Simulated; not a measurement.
**What a change does: single-point calculation on LaCo$_{2}$Ni$_{3}$**

System: LaCo$_{2}$Ni$_{3}$ (P6/mmm, 6 atoms in the cell).
Method of run 1: DFT r2SCAN, scalar-relativistic, plane waves, PAW, spin-polarised.

The structure derives from a Materials Project entry. Text and figures count atoms from 1; the logs count them from 0 in places.

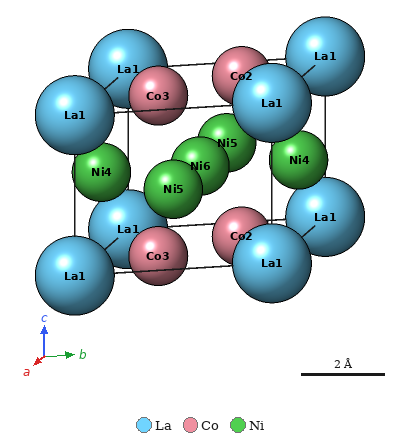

Figure 1. The structure (spheres-only view of the cell of the calculation, seen slightly off an axis; atoms are numbered from 1 in the order of the input).

## The input, run 1
```yaml
crystal:
  lattice:
    - [4.9500698396, 0.0, 0.0]
    - [-2.4750349198, 4.2868862316, 0.0]
    - [0.0, 0.0, 4.007845]
  atoms:
    - { symbol: La, position: [0.0, 0.0, 0.0] }
    - { symbol: Co, position: [0.33333333, 0.66666667, 0.0], spin: 3.0 }
    - { symbol: Co, position: [0.66666667, 0.33333333, 0.0], spin: 3.0 }
    - { symbol: Ni, position: [0.5, 0.0, 0.5], spin: 2.0 }
    - { symbol: Ni, position: [0.0, 0.5, 0.5], spin: 2.0 }
    - { symbol: Ni, position: [0.5, 0.5, 0.5], spin: 2.0 }
magnetization:
  spin_polarized: true
basis:
  ecutwfc: 500
  fft_grid_basis: typed
kpoints:
  mp_grid: { grid: [9, 9, 8] }
hamiltonian:
  xc: r2scan
scf:
  occupations: { method: gaussian, width: 0.05 }
output:
  forces: true
  stress: true
  eigenvalues: true
  bader: true
  write_density: true
  volumetric_format: npy
  populations: true
  elf: true
```

Command:
```bash
dft run input.yaml --threads 2 --pin off --max-ram 4096MiB --backend cpu --events-out ev --progress --plain --runs-dir out
```

Hardware: 2 threads of Arm Neoverse V2, 24 GiB of memory available, shared host.

## Output, shortened to warnings, some set-up lines, iterations and results (run 1)
```
Basis set: ecut = 500 eV, 2145 PW (Γ), exchange–correlation on 160×160×120 points (64 copies of the dense FFT grid, shifted against one another)
Symmetry: 24 space group operations
k-points: 60 of 648
Initial density: superposition of atomic densities (chi_scale 0.1, normalization cell, long waves kept (reshape's long-wave potential 0.00 eV rms))
[...]
SCF iter   1: F=—  HF=-34063.112009 eV  |F-HF|=—  |Δ(HF+E_count)|=         —  Δρ=9.96e-2 (↑9.96e-2 ↓7.49e-2)  dr2=1.97e1  dr2_τ=6.58e-2  dr2_m=3.84e-1  M=9.382 μB ∫|m|=10.448 …
SCF iter   2: F=—  HF=-34057.561137 eV  |F-HF|=—  |Δ(HF+E_count)|=    5.55e0  Δρ=3.18e-2 (↑2.76e-2 ↓3.18e-2)  dr2=7.44e-1  dr2_τ=5.96e-2  dr2_m=4.53e-1  M=7.744 μB ∫|m|=9.787 …
SCF iter   3: F=—  HF=-34058.757500 eV  |F-HF|=—  |Δ(HF+E_count)|=    1.20e0  Δρ=2.23e-2 (↑1.17e-2 ↓2.23e-2)  dr2=2.11e-1  dr2_τ=3.92e-3  dr2_m=1.24e-1  M=6.901 μB ∫|m|=9.412 …
SCF iter   4: F=—  HF=-34060.813016 eV  |F-HF|=—  |Δ(HF+E_count)|=         —  Δρ=4.13e-2 (↑4.13e-2 ↓2.91e-2)  dr2=3.64e-1  dr2_τ=5.70e-3  dr2_m=8.67e-1  M=5.686 μB ∫|m|=8.155 …
SCF iter   5: F=—  HF=-34063.865740 eV  |F-HF|=—  |Δ(HF+E_count)|=    3.05e0  Δρ=9.81e-2 (↑2.78e-2 ↓9.81e-2)  dr2=9.47e0  dr2_τ=1.92e-2  dr2_m=1.04e0  M=4.431 μB ∫|m|=6.622 …
[... 20 lines ...]
SCF iter   1: F=—  HF=-34063.958940 eV  |F-HF|=—  |Δ(HF+E_count)|=         —  Δρ=8.54e-6 (↑2.29e-6 ↓8.54e-6)  dr2=7.65e-8  dr2_τ=2.96e-10  dr2_m=8.30e-9  M=4.197 μB …
SCF iter   2: F=—  HF=-34063.958941 eV  |F-HF|=—  |Δ(HF+E_count)|=   1.08e-6  Δρ=1.41e-4 (↑3.99e-5 ↓1.41e-4)  dr2=2.43e-5  dr2_τ=7.26e-8  dr2_m=2.12e-6  M=4.198 μB ∫|m|=6.036 …
SCF iter   3: F=—  HF=-34063.958941 eV  |F-HF|=—  |Δ(HF+E_count)|=   4.72e-7  Δρ=2.48e-4 (↑3.88e-5 ↓2.48e-4)  dr2=4.74e-5  dr2_τ=1.54e-7  dr2_m=1.05e-5  M=4.196 μB ∫|m|=6.035 …
SCF iter   4: F=-34063.958939 eV  HF=-34063.958940 eV  |F-HF|=1.96e-8  |Δ(HF+E_count)|=   1.55e-6  Δρ=5.02e-6 (↑3.23e-6 ↓5.02e-6)  dr2=3.03e-8  dr2_τ=3.23e-10  dr2_m=2.36e-9  …
SCF 2 converged in 4 iterations: F = -34063.958939 eV  dr2 = 3.03e-8
this state was not tested for a lower state beside it, because the mixer in use, unlike msr1, does not test its closes by its own steps (another_mixer; see scf.mixing.algorithm and scf.lower_state_search)
SCF converged after 24 iterations
Magnetization: 4.1969 μB (51.5985 up, 47.4015 down)
Absolute magnetization: 6.0375 μB (∫|ρ↑−ρ↓|, with the PAW one-centre terms)
Spin contamination: 0.3725 ħ² per cell (⟨S²⟩ above its minimum at these occupations)
Per-site moments (μB) at R_I (Å): [(-0.15622148313029566, 1.1788937136901045), (1.6967522178237826, 1.0152561088868848), (1.6967522178237822, 1.0152561088868848), (0.5441652837976911, 1.0152561088868848), (0.5441652837976911, 1.0152561088868848), (0.5441652837976904, 1.0152561088868848)]
Free energy (F): -34063.958939 eV
Harris-Foulkes:  -34063.958940 eV  (|F-HF|=4.92e-8)
Internal energy: -34063.948223 eV  (E = F + TS)
E sigma→0 (E₀):  -34063.953581 eV
Entropy (-TS):   -0.010717 eV (-1.786 meV/atom)
Fermi energy:    16.478692 eV
--- Per-component energies (eV) ---
  E_band       = -1601.633978
  E_kinetic    = 1953.585377
  E_local      = -19857.577357  (includes V_loc(G=0)·N_el)
  E_nonlocal   = 2931.794232
  E_hartree    = 8523.797359
  E_xc         = -683.988987
  E_vxc        = -971.961869  (∫ρ·V_xc dr)
  E_paw        = -13422.978032  (= ΣΔE_a)
  E_vpaw       = -2769.102262  (= ΣTr[D̂ρ^β])
  E_aug_tail   = 0.000775  (compensation charges beyond the density's cutoff)
  E_vtau       = 64.040491  (kinetic-family band-sum trace: ∫τ·v_τ [+ j·A + Jᵃ·Aᵃ] dr)
  E_ewald      = -13507.159483
  E_core_change = -1.422106  (= ΣΔE_core)
  E_smearing   = -0.010717  (= −TS)
  E_closure    = -0.000000  (closes the sum)
  Σ components = -34063.958939   (vs F -34063.958939, Δ=0.00e0)
--- Forces (eV/Å), atoms counted from 1 ---
  atom   1  La     0.00000000    -0.00000000     0.00000000
  atom   2  Co    -0.00000000     0.00000000     0.00000000
  atom   3  Co     0.00000000    -0.00000000    -0.00000000
  atom   4  Ni    -0.00000000    -0.00000000    -0.00000000
  atom   5  Ni    -0.00000000     0.00000000     0.00000000
  atom   6  Ni    -0.00000000    -0.00000000    -0.00000000
  max |Σ_I F_I| component: 1.73e-18 eV/Å
--- Stress (GPa, compression-positive) ---
       -0.355436       0.000000      -0.000000
        0.000000      -0.355436      -0.000000
       -0.000000      -0.000000      -2.463348
  P = ⅓ Tr σ = -1.0581 GPa (-10.581 kbar)
--- Löwdin populations: 6 sites ---
  site symbol       q [e]    m [muB]
     0     La     11.5111    -0.5034
     1     Co     16.6472     1.6864
     2     Co     16.6472     1.6864
     3     Ni     17.7446     0.5376
     4     Ni     17.7446     0.5376
     5     Ni     17.7446     0.5376
[...]
```

The input of run 2 differs as follows (lines with − go, lines with + come):
```diff
-    - [4.9500698396, 0.0, 0.0]
-    - [-2.4750349198, 4.2868862316, 0.0]
-    - [0.0, 0.0, 4.007845]
+    - [4.849019652, 0.0, 0.0]
+    - [-2.424509826, 4.1993742021, 0.0]
+    - [0.0, 0.0, 3.9260292879]
-    - { symbol: La, position: [0.0, 0.0, 0.0] }
-    - { symbol: Co, position: [0.33333333, 0.66666667, 0.0], spin: 3.0 }
-    - { symbol: Co, position: [0.66666667, 0.33333333, 0.0], spin: 3.0 }
-    - { symbol: Ni, position: [0.5, 0.0, 0.5], spin: 2.0 }
-    - { symbol: Ni, position: [0.0, 0.5, 0.5], spin: 2.0 }
-    - { symbol: Ni, position: [0.5, 0.5, 0.5], spin: 2.0 }
+    - { symbol: La, position: [0.0, 0.0, 0.0], spin: -0.16 }
+    - { symbol: Co, position: [0.33333333, 0.66666667, 0.0], spin: 1.7 }
+    - { symbol: Co, position: [0.66666667, 0.33333333, 0.0], spin: 1.7 }
+    - { symbol: Ni, position: [0.5, 0.0, 0.5], spin: 0.54 }
+    - { symbol: Ni, position: [0.0, 0.5, 0.5], spin: 0.54 }
+    - { symbol: Ni, position: [0.5, 0.5, 0.5], spin: 0.54 }
```

Predict how the results change.

With the same functional and potentials, run 2 lies 18.6 meV per atom higher. The net moment of the cell goes from 4.20 to 4.01 μB. The pressure goes from −1.06 to 8.61 GPa. The volume per atom goes from 14.17 to 13.32 Å³. The plane waves at Γ go from 2145 to 2025.

## Output, shortened to warnings, some set-up lines, iterations and results (run 2)
```
Basis set: ecut = 500 eV, 2025 PW (Γ), exchange–correlation on 144×144×120 points (64 copies of the dense FFT grid, shifted against one another)
Symmetry: 24 space group operations
k-points: 60 of 648
Initial density: superposition of atomic densities (chi_scale 0.1, normalization cell, long waves kept (reshape's long-wave potential 0.00 eV rms))
[...]
SCF iter   1: F=—  HF=-34062.698774 eV  |F-HF|=—  |Δ(HF+E_count)|=         —  Δρ=1.04e-1 (↑5.16e-2 ↓1.04e-1)  dr2=1.40e1  dr2_τ=5.31e-2  dr2_m=5.70e-1  M=5.136 μB ∫|m|=5.755 …
SCF iter   2: F=—  HF=-34058.049113 eV  |F-HF|=—  |Δ(HF+E_count)|=    4.65e0  Δρ=2.14e-2 (↑1.54e-2 ↓2.14e-2)  dr2=4.23e-1  dr2_τ=4.83e-2  dr2_m=4.03e-2  M=4.885 μB ∫|m|=5.934 …
SCF iter   3: F=—  HF=-34060.101769 eV  |F-HF|=—  |Δ(HF+E_count)|=    2.05e0  Δρ=1.29e-2 (↑1.21e-2 ↓1.29e-2)  dr2=2.17e-1  dr2_τ=1.64e-3  dr2_m=3.20e-3  M=4.702 μB ∫|m|=6.007 …
SCF iter   4: F=—  HF=-34061.572050 eV  |F-HF|=—  |Δ(HF+E_count)|=         —  Δρ=1.29e-2 (↑1.22e-2 ↓1.29e-2)  dr2=3.52e-1  dr2_τ=1.28e-3  dr2_m=1.33e-3  M=4.570 μB ∫|m|=6.052 …
SCF iter   5: F=—  HF=-34062.507343 eV  |F-HF|=—  |Δ(HF+E_count)|=   9.35e-1  Δρ=1.37e-2 (↑9.48e-3 ↓1.37e-2)  dr2=4.06e-1  dr2_τ=1.88e-3  dr2_m=6.12e-3  M=4.412 μB ∫|m|=5.998 …
[... 21 lines ...]
SCF iter   1: F=—  HF=-34063.847178 eV  |F-HF|=—  |Δ(HF+E_count)|=         —  Δρ=5.76e-6 (↑7.44e-7 ↓5.76e-6)  dr2=2.91e-8  dr2_τ=1.17e-10  dr2_m=5.56e-9  M=4.005 μB …
SCF iter   2: F=—  HF=-34063.847179 eV  |F-HF|=—  |Δ(HF+E_count)|=   2.35e-7  Δρ=5.66e-5 (↑1.76e-5 ↓5.66e-5)  dr2=3.71e-6  dr2_τ=1.24e-8  dr2_m=2.93e-7  M=4.005 μB ∫|m|=5.683 …
SCF iter   3: F=—  HF=-34063.847179 eV  |F-HF|=—  |Δ(HF+E_count)|=   9.40e-8  Δρ=7.80e-5 (↑1.22e-5 ↓7.80e-5)  dr2=4.17e-6  dr2_τ=1.43e-8  dr2_m=1.00e-6  M=4.006 μB ∫|m|=5.683 …
SCF iter   4: F=-34063.847178 eV  HF=-34063.847178 eV  |F-HF|=4.10e-8  |Δ(HF+E_count)|=   1.39e-7  Δρ=5.45e-6 (↑1.90e-6 ↓5.45e-6)  dr2=4.82e-8  dr2_τ=3.53e-10  dr2_m=4.08e-9  …
SCF 2 converged in 4 iterations: F = -34063.847178 eV  dr2 = 4.82e-8
this state was not tested for a lower state beside it, because the mixer in use, unlike msr1, does not test its closes by its own steps (another_mixer; see scf.mixing.algorithm and scf.lower_state_search)
SCF converged after 25 iterations
Magnetization: 4.0055 μB (51.5027 up, 47.4973 down)
Absolute magnetization: 5.6845 μB (∫|ρ↑−ρ↓|, with the PAW one-centre terms)
Spin contamination: 0.3284 ħ² per cell (⟨S²⟩ above its minimum at these occupations)
Per-site moments (μB) at R_I (Å): [(-0.14158183067807942, 1.154827905575022), (1.605784163834302, 0.9945307810544098), (1.6057841638343018, 0.9945307810544098), (0.5172367034562563, 0.9945307810544098), (0.5172367034562558, 0.9945307810544098), (0.5172367034562568, 0.9945307810544098)]
Free energy (F): -34063.847178 eV
Harris-Foulkes:  -34063.847178 eV  (|F-HF|=2.30e-8)
Internal energy: -34063.837611 eV  (E = F + TS)
E sigma→0 (E₀):  -34063.842395 eV
Entropy (-TS):   -0.009567 eV (-1.595 meV/atom)
Fermi energy:    17.706877 eV
--- Per-component energies (eV) ---
  E_band       = -1485.786981
  E_kinetic    = 1963.305916
  E_local      = -19416.652901  (includes V_loc(G=0)·N_el)
  E_nonlocal   = 2930.875908
  E_hartree    = 8359.225293
  E_xc         = -687.884007
  E_vxc        = -977.858762  (∫ρ·V_xc dr)
  E_paw        = -13422.647223  (= ΣΔE_a)
  E_vpaw       = -2768.397030  (= ΣTr[D̂ρ^β])
  E_aug_tail   = 0.000775  (compensation charges beyond the density's cutoff)
  E_vtau       = 64.465673  (kinetic-family band-sum trace: ∫τ·v_τ [+ j·A + Jᵃ·Aᵃ] dr)
  E_ewald      = -13788.639266
  E_core_change = -1.422106  (= ΣΔE_core)
  E_smearing   = -0.009567  (= −TS)
  E_closure    = 0.000000  (closes the sum)
  Σ components = -34063.847178   (vs F -34063.847178, Δ=0.00e0)
--- Forces (eV/Å), atoms counted from 1 ---
  atom   1  La     0.00000000     0.00000000     0.00000000
  atom   2  Co    -0.00000000    -0.00000000     0.00000000
  atom   3  Co     0.00000000     0.00000000    -0.00000000
  atom   4  Ni     0.00000000     0.00000000     0.00000000
  atom   5  Ni     0.00000000     0.00000000     0.00000000
  atom   6  Ni     0.00000000     0.00000000     0.00000000
  max |Σ_I F_I| component: 2.31e-18 eV/Å
--- Stress (GPa, compression-positive) ---
        8.718074       0.000000      -0.000000
        0.000000       8.718074      -0.000000
       -0.000000      -0.000000       8.392341
  P = ⅓ Tr σ = 8.6095 GPa (86.095 kbar)
--- Löwdin populations: 6 sites ---
  site symbol       q [e]    m [muB]
     0     La     11.5904    -0.4726
     1     Co     16.6452     1.5983
     2     Co     16.6452     1.5983
     3     Ni     17.7306     0.5113
     4     Ni     17.7306     0.5113
     5     Ni     17.7306     0.5113
[...]
```

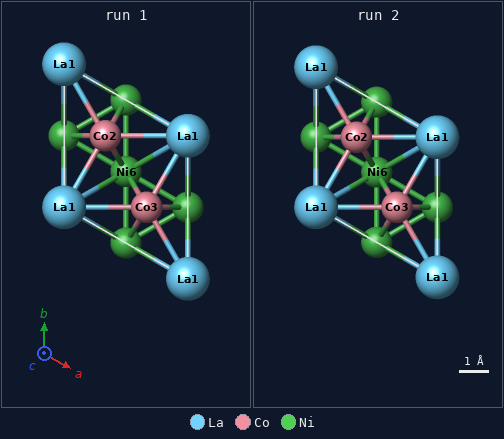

Figure 2. The two input geometries at one scale (ball-and-stick view of the cell of the calculation, along the c axis). No atom moves by more than 0.005 Å relative to the cell. The drawn cell changes as follows: a = b 4.950 → 4.849 Å (−2.0 %), c 4.008 → 3.926 Å (−2.0 %); the volume changes by −6.0 %. Among the contacts that change: La–Ni 3.185 → 3.120 Å, Co–La 2.858 → 2.800 Å, Ni–Ni 2.475 → 2.425 Å, Co–Ni 2.461 → 2.411 Å.

## The two runs side by side

| quantity | run 1 | run 2 |
| --- | --- | --- |
| outcome | converged | converged |
| free energy per atom (eV) | −5677.3265 | −5677.3079 |
| energy per atom, smearing taken to zero (eV) | −5677.3256 | −5677.3071 |
| gap on the mesh (eV) | 0.00 | 0.00 |
| net moment of the cell (μB) | 4.20 | 4.01 |
| absolute moment of the cell (μB) | 6.04 | 5.68 |
| pressure (GPa) | −1.06 | 8.61 |
| volume per atom (Å³) | 14.17 | 13.32 |
| largest force (eV/Å) | 0.000 | 0.000 |
| irreducible k-points | 60 | 60 |
| plane waves at Γ | 2145 | 2025 |
| wall time (shared host) | 3.4 min | 3.2 min |

For both runs: Warnings: the search outside the symmetry group is no proof of a minimum; the state was not tested for a lower one. For run 2: The cell is under a pressure of 8.6 GPa at this level, so it is not at its equilibrium volume.
